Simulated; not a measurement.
**From r2SCAN to G0W0: Cs3Bi2Br9 (P-3m1)**

Wanted: the fundamental gap of Cs3Bi2Br9 (P-3m1) with a many-body correction, and what it costs.

Calculated with an electronic-structure code; r2SCAN, then G0W0 on it, plane waves, PAW.

**What was measured.**

- Gap 2.5 eV: optical absorption edge; UV-visible absorption; 300 K; powder (crystalline powder) (“Pressure induced emergence of visible luminescence in Cs3Bi2Br9: Effect of structural distortion in optical behaviour”, 2020, arxiv:2009.01478).

- Gap 2.6 eV: direct gap from Tauc plot; UV-vis diffuse reflectance, Tauc plot; powder (antisolvent-crystallized powder) (“Cs3Bi2Br9/g-C3N4 Direct Z-Scheme Heterojunction for Enhanced Photocatalytic Reduction of CO2 to CO”, 2023, pmc:10601477).

Most raw output is cut from this account.

## 1. The starting structure

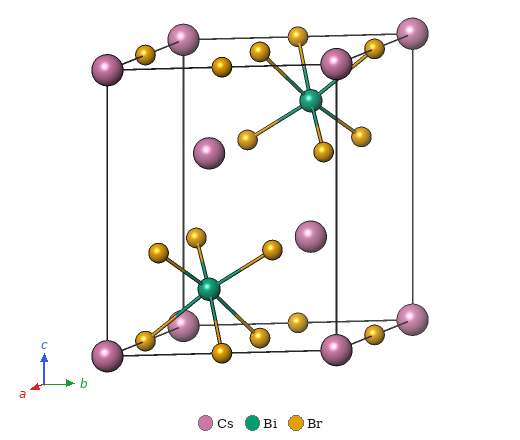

Start, viewed slightly off an axis; caesium pink, bismuth teal, bromine orange. Some periodic images of atoms are drawn too.

Coordinates:

```cif
data_structure
_symmetry_space_group_name_H-M 'P-3m1'
_symmetry_Int_Tables_number 164
_cell_length_a 7.9720
_cell_length_b 7.9720
_cell_length_c 9.8670
_cell_angle_alpha 90.000
_cell_angle_beta 90.000
_cell_angle_gamma 120.000
_cell_volume 543.06
loop_
_atom_site_label
_atom_site_type_symbol
_atom_site_symmetry_multiplicity
_atom_site_Wyckoff_symbol
_atom_site_fract_x
_atom_site_fract_y
_atom_site_fract_z
_atom_site_occupancy
Cs1 Cs 2 d 0.66667 0.33333 0.66690 1
Cs2 Cs 1 a 0.00000 0.00000 0.00000 1
Bi1 Bi 2 d 0.66667 0.33333 0.19180 1
Br1 Br 3 e 0.50000 0.50000 0.00000 1
Br2 Br 6 i 0.33530 0.16765 0.33940 1
```

The cell and positions come from the Crystallography Open Database and are kept as given unless a step says otherwise. Spin-orbit coupling is left out unless a step names it. The default PAW set here is soft_2. Its files were made with PBE.

## 2. The r2SCAN band structure

Levels along a band path, at the cheap level, show where the edges lie and whether the meshes to come will hold them.

This step: DFT, r2SCAN, plane waves, PAW.

The input, input.yaml:

```yaml
crystal:
  lattice:
    - [7.972, 0.0, 0.0]
    - [-3.986, 6.903954519, 0.0]
    - [0.0, 0.0, 9.867]
  atoms:
    - { symbol: Cs, position: [0.6666666667, 0.3333333333, 0.6669] }
    - { symbol: Cs, position: [0.3333333333, 0.6666666667, 0.3331] }
    - { symbol: Cs, position: [0.0, 0.0, 0.0] }
    - { symbol: Bi, position: [0.6666666667, 0.3333333333, 0.1918] }
    - { symbol: Bi, position: [0.3333333333, 0.6666666667, 0.8082] }
    - { symbol: Br, position: [0.5, 0.5, 0.0] }
    - { symbol: Br, position: [0.5, 0.0, 0.0] }
    - { symbol: Br, position: [0.0, 0.5, 0.0] }
    - { symbol: Br, position: [0.3353, 0.16765, 0.3394] }
    - { symbol: Br, position: [0.83235, 0.16765, 0.3394] }
    - { symbol: Br, position: [0.83235, 0.6647, 0.3394] }
    - { symbol: Br, position: [0.16765, 0.3353, 0.6606] }
    - { symbol: Br, position: [0.16765, 0.83235, 0.6606] }
    - { symbol: Br, position: [0.6647, 0.83235, 0.6606] }
kpoints:
  mp_grid: { grid: [6, 6, 2] }
  band_path:
    path:
      - [[0.0, 0.0, 0.0], [0.5, 0.0, 0.0], [0.33333333, 0.33333333, 0.0], [0.0, 0.0, 0.0], [0.0, 0.0, 0.5], [0.5, 0.0, 0.5], [0.33333333, 0.33333333, 0.5], [0.0, 0.0, 0.5]]
      - [[0.5, 0.0, 0.5], [0.5, 0.0, 0.0]]
      - [[0.33333333, 0.33333333, 0.5], [0.33333333, 0.33333333, 0.0]]
    npoints: 10
hamiltonian:
  xc: r2scan
scf:
  occupations: { method: fermi_dirac, width: 0.02 }
  n_extra_bands: 8
output:
  eigenvalues: true
  write_density: true
  write_potential: true
  elf: true
  volumetric_format: npy
```

Launch:

```console
$ dft run input.yaml --threads 2 --pin off --max-ram 92160MiB --backend cuda --events-out ev --progress --plain --runs-dir out --devices 1 --max-vram 13GiB  # rebuilt from the run's record
```

Wall time 14 s (1 × NVIDIA H100 80GB HBM3 (shared by 6 runs) with 2 threads of AMD EPYC 7R13 (Zen 3), shared host); peak memory 2 GiB.

This step gave:

```
filled bands         : 60
gap                  : 2.887 eV
valence top at       : k = (0.067, 0.067, 0.000)
conduction bottom at : Γ
least direct gap     : 2.892 eV
```

The gap is indirect, with the least direct gap 0.004 eV higher.

The electronic bands at the labelled points (eV, zero at the top of the highest nominally filled band):

```csv
point,band 57,band 58,band 59,band 60,band 61,band 62,band 63,band 64
Γ,-0.84,-0.84,-0.79,0.00,2.89,3.58,3.58,4.78
M,-1.01,-0.68,-0.66,-0.31,3.52,3.54,3.59,4.76
K,-0.84,-0.84,-0.42,-0.42,3.15,3.79,3.79,5.03
Γ,-0.84,-0.84,-0.79,0.00,2.89,3.58,3.58,4.78
A,-0.66,-0.66,-0.66,-0.51,3.11,3.11,3.14,4.67
L,-0.84,-0.83,-0.51,-0.33,3.22,3.71,3.82,4.87
H,-1.02,-1.02,-0.37,-0.37,3.68,3.68,3.70,4.41
A,-0.66,-0.66,-0.66,-0.51,3.11,3.11,3.14,4.67
jump to L,-0.84,-0.83,-0.51,-0.33,3.22,3.71,3.82,4.87
M,-1.01,-0.68,-0.66,-0.31,3.52,3.54,3.59,4.76
jump to H,-1.02,-1.02,-0.37,-0.37,3.68,3.68,3.70,4.41
K,-0.84,-0.84,-0.42,-0.42,3.15,3.79,3.79,5.03
```

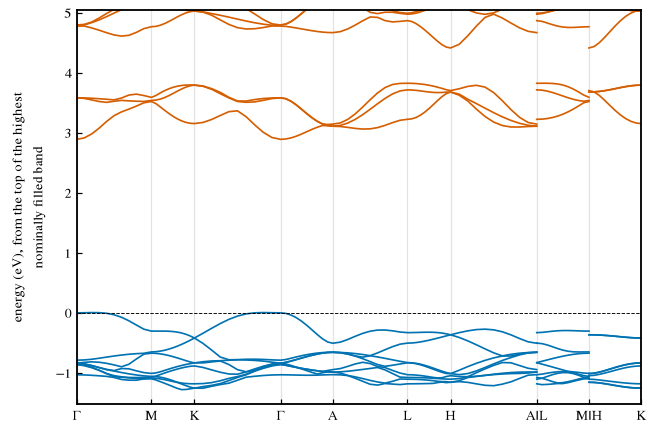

Electronic bands along the path; lines of filled and empty bands in two colours.

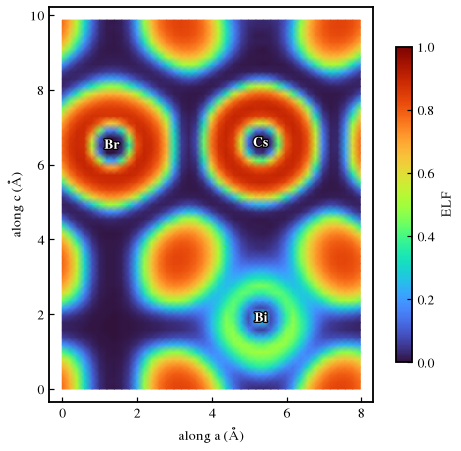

ELF in the ac plane at fractional y = 0.333, with atoms of Cs and Bi and Br within 0.2 Å of it. It is the smooth field of the valence electrons, not physical close to the nuclei.

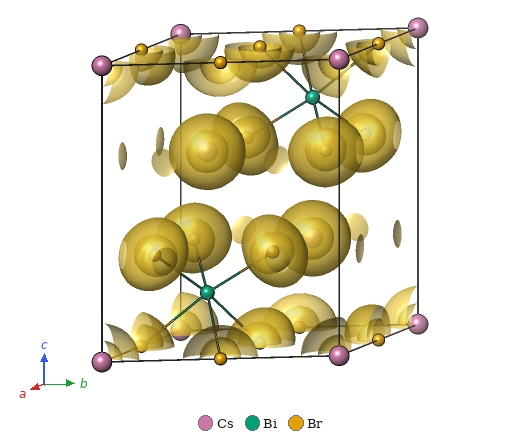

Surface of ELF = 0.82.

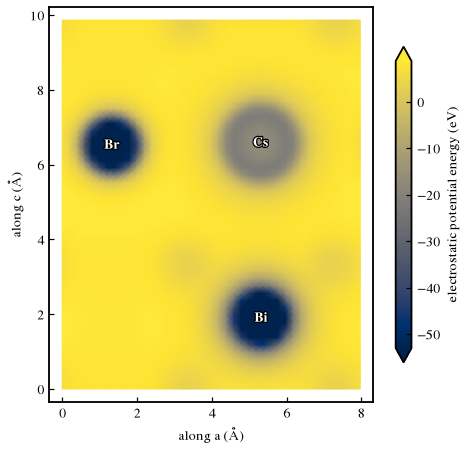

Electrostatic potential energy in the ac plane at fractional y = 0.333, with atoms of Cs and Bi and Br within 0.2 Å of it. With pseudopotentials it is smooth inside the atoms' cores, unlike the true potential.

## 3. One-shot GW

Now the one-shot GW correction: screening in the RPA, then the self-energy of the levels asked for.

This step: G0W0 on r2SCAN, plane waves, PAW.

input.yaml, the sections that differ from step 2:

```yaml
kpoints:
  mp_grid: { grid: [3, 3, 2] }
scf:
  occupations: { method: fixed }
gw:
  n_empty_bands: 1052
  ecut_chi: 90.0
  qp_bands: [v4, c4]
  qp_kpoints: band_edges
  screening: { model: contour_deformation }
# crystal, hamiltonian: as in step 2
# output: removed
```

The job ended after 65 s (1 × NVIDIA H100 80GB HBM3 (shared by 6 runs) with 2 threads; peak memory 5.2 GiB).

This step gave:

```yaml
bands_summed: 1112
rpa_eps_infinity_on_this_mesh_eigenvalues: 3.392, 3.392, 3.398
plane_waves_in_the_screening_matrix: 1059
q_points_in_the_mesh: 18
g0w0_gap_on_the_mesh: 4.025 eV
k_of_the_valence_top: 0, 0, 0
k_of_the_conduction_bottom: 0, 0, 0
starting_gap_on_the_mesh: 2.892 eV
z_at_the_valence_top: 0.7909
z_at_the_conduction_bottom: 0.8154
least_direct_g0w0_gap_on_the_computed_points: 4.025 eV
```

The gap on the mesh goes from 2.89 eV to 4.02 eV, a correction of +1.13 eV. Between the two edge states, bare exchange in place of the xc potential would open the gap by 5.34 eV, and correlation takes back 4.20 eV.

Limits: finite bands, cutoff and mesh; no spin-orbit coupling. v1 is the top filled band, c1 the lowest empty one. Levels before and after the correction, in eV, zero at the valence-band top of each column:

```csv
,conduction bottom,valence top
Kohn-Sham,2.89,0.00
G0W0,4.02,0.00
```

```csv
,level,occupation,energy (eV)
Kohn-Sham,Γ v4,2,-0.840
Kohn-Sham,Γ v3,2,-0.839
Kohn-Sham,Γ v2,2,-0.789
Kohn-Sham,Γ v1,2,0.000
Kohn-Sham,Γ c1,0,2.892
Kohn-Sham,Γ c2-c3,0,3.584
Kohn-Sham,Γ c4,0,4.780
G0W0,Γ v4,2,-1.178
G0W0,Γ v3,2,-1.201
G0W0,Γ v2,2,-1.138
G0W0,Γ v1,2,0.000
G0W0,Γ c1,0,4.025
G0W0,Γ c2-c3,0,4.821
G0W0,Γ c4,0,5.991
```

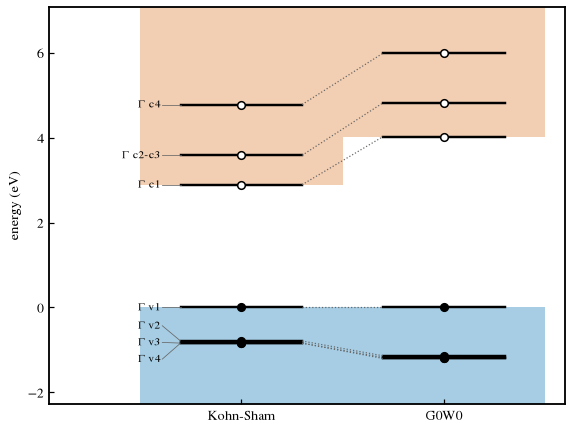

Levels before and after the correction. Shaded: valence and conduction bands. Filled marks are occupied levels, open marks empty ones.

The parts of the quasiparticle energy at the two band edges (eV; QP = start + Σx + Σc − Vxc):

```csv
run,edge,start,Σx,Σc,Vxc,Z,QP
G0W0,valence top,2.70,-18.90,1.24,-17.14,0.79,2.17
G0W0,conduction bottom,5.59,-9.57,-2.97,-13.15,0.82,6.19
```

The mesh misses an edge: the r2SCAN gap is 2.89 eV on it and 2.89 eV over path and its own mesh together. Taking the shift of +1.13 eV as rigid gives 4.02 eV for the zone.

## 4. Spin-orbit coupling

Spin-orbit coupling can split or shift the edges; a non-collinear run measures by how much.

This step: DFT, r2SCAN with spin-orbit coupling, plane waves, PAW.

input.yaml, the sections that differ from step 3:

```yaml
kpoints:
  mp_grid: { grid: [6, 6, 2] }
  band_path:
    path:
      - [0.0, 0.0, 0.0]
      - [0.5, 0.0, 0.0]
      - [0.33333333, 0.33333333, 0.0]
      - [0.0, 0.0, 0.5]
      - [0.5, 0.0, 0.5]
      - [0.33333333, 0.33333333, 0.5]
      - [0.066666666, 0.066666666, 0.0]
    npoints: 1
scf:
  occupations: { method: fixed }
  n_extra_bands: 16
magnetization:
  noncollinear: true
  spin_orbit: true
output:
  eigenvalues: true
  write_density: true
  write_potential: true
  elf: true
  volumetric_format: npy
# crystal, hamiltonian: as in step 3
# gw: removed
```

The job ended after 18 s (1 × NVIDIA H100 80GB HBM3 (shared by 6 runs) with 2 threads; peak memory 3.1 GiB; 18 s of CPU time).

This step gave:

| Quantity | Value |
| --- | --- |
| gap | 1.992 eV |
| valence top at | k = (0.067, 0.067, 0.000) |
| conduction bottom at | A |
| least direct gap | 2.134 eV |

The gap stands −0.90 eV against r2SCAN, and the conduction bottom moves to (0.000, 0.000, 0.500).

With spin-orbit coupling the r2SCAN gap goes from 2.887 eV to 1.992 eV, a change of −0.895 eV, read at the same corners and edge points and on the mesh. Added to the G0W0 gap, 4.020 eV (4.025 eV on the mesh, less 0.004 eV for edges off it), it gives 3.125 eV.

## 5. What came out

```yaml
r2scan_gap: 2.89 eV, indirect (only 4 meV under the direct gap)
g0w0_gap_on_the_mesh: 4.02 eV, from k = Γ to k = Γ
g0w0_gap_over_the_zone_rigid_shift: 4.02 eV
with_the_spin_orbit_change: 3.13 eV
gw_settings: 3×3×2 mesh, 1052 empty bands, screening to 90 eV
known_limits: not at the basis limit
```

**Reading.** G0W0 changes the gap by +1.13 eV, from 2.89 eV to 4.02 eV on the mesh: the valence edge shifts by −0.53 eV and the conduction edge by +0.61 eV on the run's own scale. Z is 0.79 and 0.82 at the edges, as usual for well-defined quasiparticles. The GW step took 65 s, about 4.7 times the 14 s of the r2SCAN step. Bands and cutoff are finite, so the gap is not at the basis limit. The miss can reach some tenths of an eV and take either sign; the mesh is an error of its own. Against experiment, by G0W0@r2SCAN with the spin-orbit change: the gap of 3.13 eV lies +0.63 eV from the measured 2.5 eV (optical, 300 K, 2020); the direct gap of 3.27 eV lies +0.67 eV from the measured 2.6 eV (direct, 2023). An exciton line or allowed optical edge lies below the quasiparticle gap by the binding energy; a forbidden edge can push the onset above it. The calculation has static nuclei and no excitons; a measured gap holds zero-point and thermal motion, which mostly lowers it. A spin-orbit term this large, taken from DFT and added afterwards, is rough: it also changes the screening and the orbitals that GW builds on. The coupling also moves a band edge to another k point, so its change of the gap does not carry over to G0W0 exactly.

[Paths, hosts, dates, memory and timing lines, banners, echoed tables and standing remarks are left out of the program output.]

[Logs are printed without paths, hosts, clocks, repeated set-up lines and the standing remarks that a program may print on its own settings, such as how far it seeks lower states.]

[Runs of the session that timed out or met a known fault of the program may be left out.]

[Cells called generated may have been cut or substituted from an entry of the Crystallography Open Database or the Materials Project.]

[Hosts, paths, dates, database ids (printed as entryN), source tags and the programs' standing remarks are cut or masked in the printed files.]
